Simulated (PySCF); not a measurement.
# Energy and gradient calculation, with input and output: C$_{2}$H$_{3}$F$_{2}$In

C$_{2}$H$_{3}$F$_{2}$In, computed with SVWN5/3-21G, RKS (PySCF 2.14.0).

The geometry comes from this level: PBE0-D4/def2-TZVP.

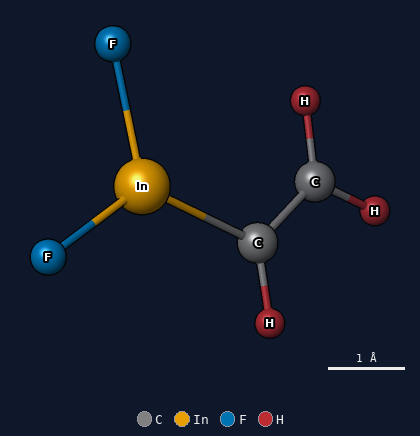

Figure 1. The structure as given in the input (ball-and-stick view, seen at an oblique angle). Sticks mark near contacts. Bond lengths as drawn: C–C 1.33 Å, C–H 1.09 Å, C–In 2.10 Å and F–In 1.94 Å.

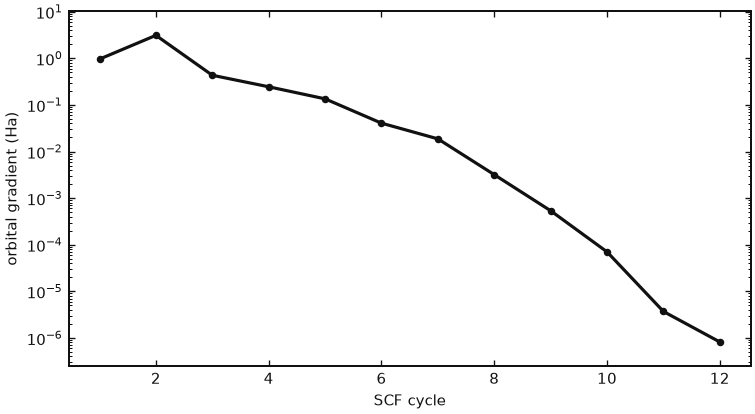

Figure 2. Convergence of the self-consistent field: orbital gradient against the SCF cycle. The residual comes down, with one marked jump up, by a factor of about 3, at step 2.

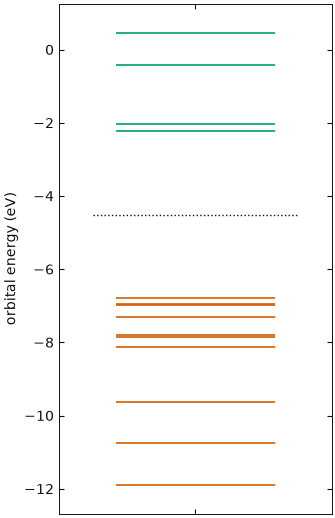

Figure 3. Orbital energies near the frontier; the dotted line parts filled from empty levels, and levels within 0.02 eV of each other stand side by side. Highest filled −6.80 eV, lowest empty −2.23 eV, 4.57 eV apart.

The input that produced these results follows, with the program's output.

### The input (calc.py)
```python
import pyscf.grad
from pyscf import gto, dft

system = gto.M(
    atom='''
C    0.046500   0.937600   1.199900
C   -0.561400  -0.067600   0.580500
In   0.154000  -0.799000  -1.252300
F   -0.524700  -2.232000  -2.367400
F    1.723600  -0.057900  -2.128300
H   -0.324800   1.318600   2.148900
H    0.930100   1.428000   0.803500
H   -1.443200  -0.527800   1.015100
''',
    max_memory=1860,
    basis='3-21g',
    verbose=4,
)

calc0 = dft.RKS(system, xc='svwn')
calc0.grids.level = 5
calc0.conv_tol = 1e-10
calc0.kernel()
if not calc0.converged:
    calc0 = calc0.newton().run(calc0.mo_coeff, calc0.mo_occ)

e_final = calc0.e_tot
print(f'total energy: {e_final:.8f} hartree')
grad = calc0.Gradients().kernel()
calc0.analyze()
```

Command:
```bash
OMP_NUM_THREADS=1 python calc.py
```

### The program's output
```
PySCF version 2.14.0

[INPUT] num. atoms = 8
[INPUT] num. electrons = 82
[INPUT] charge = 0
[INPUT] spin (= nelec alpha-beta = 2S) = 0
[INPUT] symmetry False subgroup None
[INPUT] Mole.unit = angstrom
[INPUT] Symbol           X                Y                Z      unit          X                Y                Z       unit  Magmom
[INPUT]  1 C      0.046500000000   0.937600000000   1.199900000000 AA    0.087872264792   1.771807214392   2.267482376866 Bohr   0.0
[INPUT]  2 C     -0.561400000000  -0.067600000000   0.580500000000 AA   -1.060892246331  -0.127745486021   1.096986015310 Bohr   0.0
[INPUT]  3 In     0.154000000000  -0.799000000000  -1.252300000000 AA    0.291017823183  -1.509891173527  -2.366504025793 Bohr   0.0
[INPUT]  4 F     -0.524700000000  -2.232000000000  -2.367400000000 AA   -0.991539297559  -4.217868710029  -4.473737627295 Bohr   0.0
[INPUT]  5 F      1.723600000000  -0.057900000000  -2.128300000000 AA    3.257131948300  -0.109415142612  -4.021904110912 Bohr   0.0
[INPUT]  6 H     -0.324800000000   1.318600000000   2.148900000000 AA   -0.613783045259   2.491792867851   4.060832469078 Bohr   0.0
[INPUT]  7 H      0.930100000000   1.428000000000   0.803500000000 AA    1.757634268458   2.698528905879   1.518394941088 Bohr   0.0
[INPUT]  8 H     -1.443200000000  -0.527800000000   1.015100000000 AA   -2.727252742972  -0.997397448545   1.918260989046 Bohr   0.0

nuclear repulsion = 467.923878668431
number of shells = 39
number of NR pGTOs = 150
number of NR cGTOs = 73
basis = 3-21g
ecp = {}

******** <class 'pyscf.dft.rks.RKS'> ********
method = RKS
initial guess = minao
damping factor = 0
level_shift factor = 0
DIIS = <class 'pyscf.scf.diis.CDIIS'>
diis_start_cycle = 1
diis_space = 8
diis_damp = 0
SCF conv_tol = 1e-10
SCF conv_tol_grad = None
SCF max_cycles = 50
direct_scf = True
direct_scf_tol = 1e-13
XC library pyscf.dft.libxc version 7.0.0
    S. Lehtola, C. Steigemann, M. J.T. Oliveira, and M. A.L. Marques.,  SoftwareX 7, 1–5 (2018)
XC functionals = svwn
    P. A. M. Dirac.,  Math. Proc. Cambridge Philos. Soc. 26, 376 (1930)
    F. Bloch.,  Z. Phys. 57, 545 (1929)
    S. H. Vosko, L. Wilk, and M. Nusair.,  Can. J. Phys. 58, 1200 (1980)
radial grids:
    Treutler-Ahlrichs [JCP 102, 346 (1995); DOI:10.1063/1.469408] (M4) radial grids

becke partition: Becke, JCP 88, 2547 (1988); DOI:10.1063/1.454033
pruning grids: <function nwchem_prune>
grids dens level: 5
symmetrized grids: False
atomic radii adjust function: <function treutler_atomic_radii_adjust>
small_rho_cutoff = 0
Set gradient conv threshold to 1e-05
Initial guess from minao.
tot grids = 291664
init E= -5974.62069592782
  HOMO = -0.356767387063579  LUMO = -0.154482278906254  gap/eV = 5.50446
cycle= 1 E= -5985.94618112613  delta_E= -11.3  |g|= 0.961  |ddm|= 2.81
  HOMO = -0.0492651576036947  LUMO = -0.0209921331548966  gap/eV = 0.76935
cycle= 2 E= -5984.13899085047  delta_E= 1.81  |g|= 3.11  |ddm|= 3.53
  HOMO = -0.215708628394403  LUMO = -0.0611029284686505  gap/eV = 4.20704
cycle= 3 E= -5986.06658024894  delta_E= -1.93  |g|= 0.433  |ddm|= 3.06
  HOMO = -0.247168662009297  LUMO = -0.0887580538671906  gap/eV = 4.31057
cycle= 4 E= -5986.11220900868  delta_E= -0.0456  |g|= 0.245  |ddm|= 0.802
  HOMO = -0.244094009597373  LUMO = -0.0866670543343409  gap/eV = 4.28381
cycle= 5 E= -5986.12294485928  delta_E= -0.0107  |g|= 0.135  |ddm|= 0.269
  HOMO = -0.247226520768306  LUMO = -0.0826559267659821  gap/eV = 4.47819
cycle= 6 E= -5986.1273150149  delta_E= -0.00437  |g|= 0.0406  |ddm|= 0.125
  HOMO = -0.249121133068015  LUMO = -0.0819665607856055  gap/eV = 4.54851
cycle= 7 E= -5986.12763562491  delta_E= -0.000321  |g|= 0.0187  |ddm|= 0.0414
  HOMO = -0.249429076563855  LUMO = -0.0818783345930534  gap/eV = 4.55929
cycle= 8 E= -5986.12770478979  delta_E= -6.92e-05  |g|= 0.00319  |ddm|= 0.0167
  HOMO = -0.249815281825325  LUMO = -0.0819895718138453  gap/eV = 4.56677
cycle= 9 E= -5986.1277069799  delta_E= -2.19e-06  |g|= 0.000536  |ddm|= 0.00409
  HOMO = -0.249787199105985  LUMO = -0.0819822810690485  gap/eV = 4.56620
cycle= 10 E= -5986.12770709552  delta_E= -1.16e-07  |g|= 7.03e-05  |ddm|= 0.00108
  HOMO = -0.249791235222268  LUMO = -0.0819790849510147  gap/eV = 4.56640
cycle= 11 E= -5986.12770709809  delta_E= -2.57e-09  |g|= 3.7e-06  |ddm|= 0.000155
  HOMO = -0.249791292399645  LUMO = -0.0819789220277705  gap/eV = 4.56641
cycle= 12 E= -5986.1277070981  delta_E= -1.09e-11  |g|= 8.2e-07  |ddm|= 7.71e-06
  HOMO = -0.249791331815171  LUMO = -0.0819789373240343  gap/eV = 4.56641
Extra cycle  E= -5986.12770709807  delta_E= 2.91e-11  |g|= 1.83e-06  |ddm|= 3.52e-06
converged SCF energy = -5986.12770709807
total energy: -5986.12770710 hartree

******** <class 'pyscf.grad.rks.Gradients'> for <class 'pyscf.dft.rks.RKS'> ********
unit = Eh/Bohr
grid_response = False
--------------- RKS gradients ---------------
         x                y                z
0 C     0.0021750354     0.0011260617    -0.0009746501
1 C    -0.0047221408     0.0040370406     0.0110369306
2 In    -0.0063310935     0.0021951659     0.0104475403
3 F    -0.0050286555    -0.0096256115    -0.0068631682
4 F     0.0114611997     0.0064427289    -0.0049791471
5 H     0.0021456397    -0.0036894276    -0.0075794285
6 H    -0.0069450880    -0.0038538484     0.0031185162
7 H     0.0072649027     0.0033066714    -0.0042060759
----------------------------------------------
**** SCF Summaries ****
Total Energy =                       -5986.127707098067731
Nuclear Repulsion Energy =             467.923878668430859
One-electron Energy =                -9210.552705090298332
Two-electron Energy =                 2756.501119323799685
Two-electron Coulomb Energy =         2938.250230527383337
DFT Exchange-Correlation Energy =     -181.749111203583510
HOMO-LUMO gap [eV] =                     4.566407845438831
**** MO energy ****
MO #1   energy= -977.511185917357  occ= 2
MO #2   energy= -143.398727714918  occ= 2
MO #3   energy= -133.514389156647  occ= 2
MO #4   energy= -133.513754826956  occ= 2
MO #5   energy= -133.513539286059  occ= 2
MO #6   energy= -27.1505540652623  occ= 2
MO #7   energy= -23.8800037545189  occ= 2
MO #8   energy= -23.8764373071692  occ= 2
MO #9   energy= -23.0412099910052  occ= 2
MO #10  energy= -23.0359024312923  occ= 2
MO #11  energy= -23.0346720025092  occ= 2
MO #12  energy= -16.0245808628069  occ= 2
MO #13  energy= -16.0222571581825  occ= 2
MO #14  energy= -16.0215554272549  occ= 2
MO #15  energy= -16.0205944414916  occ= 2
MO #16  energy= -16.0200052873277  occ= 2
MO #17  energy= -9.75179425938398  occ= 2
MO #18  energy= -9.74760814595257  occ= 2
MO #19  energy= -4.08005274210821  occ= 2
MO #20  energy= -2.75018810293906  occ= 2
MO #21  energy= -2.74160096101581  occ= 2
MO #22  energy= -2.74101126447802  occ= 2
MO #23  energy= -0.971447506002153 occ= 2
MO #24  energy= -0.967713856960358 occ= 2
MO #25  energy= -0.759969064721081 occ= 2
MO #26  energy= -0.748838475104623 occ= 2
MO #27  energy= -0.748713152693877 occ= 2
MO #28  energy= -0.743988047105802 occ= 2
MO #29  energy= -0.735091621950049 occ= 2
MO #30  energy= -0.702999894385953 occ= 2
MO #31  energy= -0.525482877729644 occ= 2
MO #32  energy= -0.43682687335928  occ= 2
MO #33  energy= -0.395544430410464 occ= 2
MO #34  energy= -0.354243003250918 occ= 2
MO #35  energy= -0.298258364059676 occ= 2
MO #36  energy= -0.28854206801144  occ= 2
MO #37  energy= -0.287046635428853 occ= 2
MO #38  energy= -0.268728933518535 occ= 2
MO #39  energy= -0.256402773137137 occ= 2
MO #40  energy= -0.25511912030143  occ= 2
MO #41  energy= -0.249791331815171 occ= 2
MO #42  energy= -0.0819789373240343 occ= 0
MO #43  energy= -0.0749978644554483 occ= 0
MO #44  energy= -0.01586359770512  occ= 0
MO #45  energy= 0.0166169781752377 occ= 0
MO #46  energy= 0.0645068629450614 occ= 0
MO #47  energy= 0.0988948370306511 occ= 0
MO #48  energy= 0.133923320857321  occ= 0
MO #49  energy= 0.162450899353564  occ= 0
MO #50  energy= 0.164511920481443  occ= 0
MO #51  energy= 0.212870920549209  occ= 0
MO #52  energy= 0.240360383200881  occ= 0
MO #53  energy= 0.282795902053365  occ= 0
MO #54  energy= 0.334477417272488  occ= 0
MO #55  energy= 0.626295961365035  occ= 0
MO #56  energy= 0.65688793136336   occ= 0
MO #57  energy= 0.708477128063814  occ= 0
MO #58  energy= 0.719872996337972  occ= 0
MO #59  energy= 0.775687583410074  occ= 0
MO #60  energy= 0.934865400748052  occ= 0
MO #61  energy= 0.948116950114082  occ= 0
MO #62  energy= 1.01579700773964   occ= 0
MO #63  energy= 1.26758347535132   occ= 0
MO #64  energy= 1.32218391457479   occ= 0
MO #65  energy= 1.62134036108319   occ= 0
MO #66  energy= 1.75722621508381   occ= 0
MO #67  energy= 1.78041768021895   occ= 0
MO #68  energy= 1.813395055609     occ= 0
MO #69  energy= 1.86001750305265   occ= 0
MO #70  energy= 1.95299613096098   occ= 0
MO #71  energy= 1.97550437627265   occ= 0
MO #72  energy= 3.13834959851554   occ= 0
MO #73  energy= 3.15713718735863   occ= 0
 ** Mulliken pop on meta-lowdin orthogonal AOs  **
 ** Mulliken pop  **
pop of  0 C 1s            1.99928
pop of  0 C 2s            1.00529
pop of  0 C 3s            0.00183
pop of  0 C 2px           1.06389
pop of  0 C 2py           1.03267
pop of  0 C 2pz           1.07623
pop of  0 C 3px           0.00343
pop of  0 C 3py           0.00533
pop of  0 C 3pz           0.00361
pop of  1 C 1s            1.99929
pop of  1 C 2s            1.05167
pop of  1 C 3s            0.00401
pop of  1 C 2px           1.07483
pop of  1 C 2py           1.05377
pop of  1 C 2pz           1.10855
pop of  1 C 3px           0.00375
pop of  1 C 3py           0.00546
pop of  1 C 3pz           0.00585
pop of  2 In 1s           2.00000
pop of  2 In 2s           1.99997
pop of  2 In 3s           1.99975
pop of  2 In 4s           1.99937
pop of  2 In 5s           0.95559
pop of  2 In 6s           0.01952
pop of  2 In 2px          1.99999
pop of  2 In 2py          1.99999
pop of  2 In 2pz          1.99999
pop of  2 In 3px          1.99986
pop of  2 In 3py          1.99986
pop of  2 In 3pz          1.99987
pop of  2 In 4px          1.99954
pop of  2 In 4py          1.99952
pop of  2 In 4pz          1.99958
pop of  2 In 5px          0.36241
pop of  2 In 5py          0.35611
pop of  2 In 5pz          0.45975
pop of  2 In 6px          0.02735
pop of  2 In 6py          0.02469
pop of  2 In 6pz          0.02420
pop of  2 In 3dxy         1.99990
pop of  2 In 3dyz         1.99980
pop of  2 In 3dz^2        1.99984
pop of  2 In 3dxz         1.99983
pop of  2 In 3dx2-y2      1.99994
pop of  2 In 4dxy         1.99793
pop of  2 In 4dyz         1.99502
pop of  2 In 4dz^2        1.99744
pop of  2 In 4dxz         1.99597
pop of  2 In 4dx2-y2      1.99897
pop of  3 F 1s            1.99973
pop of  3 F 2s            1.87359
pop of  3 F 3s            0.00333
pop of  3 F 2px           1.86355
pop of  3 F 2py           1.77165
pop of  3 F 2pz           1.82409
pop of  3 F 3px           0.00013
pop of  3 F 3py           0.00032
pop of  3 F 3pz           0.00023
pop of  4 F 1s            1.99973
pop of  4 F 2s            1.87560
pop of  4 F 3s            0.00338
pop of  4 F 2px           1.75827
pop of  4 F 2py           1.85312
pop of  4 F 2pz           1.85182
pop of  4 F 3px           0.00035
pop of  4 F 3py           0.00014
pop of  4 F 3pz           0.00018
pop of  5 H 1s            0.86293
pop of  5 H 2s            0.00924
pop of  6 H 1s            0.86513
pop of  6 H 2s            0.00900
pop of  7 H 1s            0.85515
pop of  7 H 2s            0.00908
 ** Mulliken atomic charges  **
charge of    0C =     -0.19156
charge of    1C =     -0.30718
charge of    2In =      0.78846
charge of    3F =     -0.33660
charge of    4F =     -0.34259
charge of    5H =      0.12783
charge of    6H =      0.12587
charge of    7H =      0.13577
Dipole moment(X, Y, Z, Debye): -1.15653,  1.25987,  3.06455
```

### Results in brief

- outcome: converged
- total energy: −5986.127707 hartree
- basis functions: 73
- largest force: 0.723 eV/Å
- HOMO: −6.80 eV
- LUMO: −2.23 eV
- dipole moment: 3.51 D
- hardware: 1 thread of Intel Xeon @ 2.50GHz (Skylake/Cascade Lake), 189 GiB of memory available, shared host
- wall time: 24 s
- peak memory: 0.41 GiB

### Remarks

Also noted for this run: no relativistic term for heavy atoms.
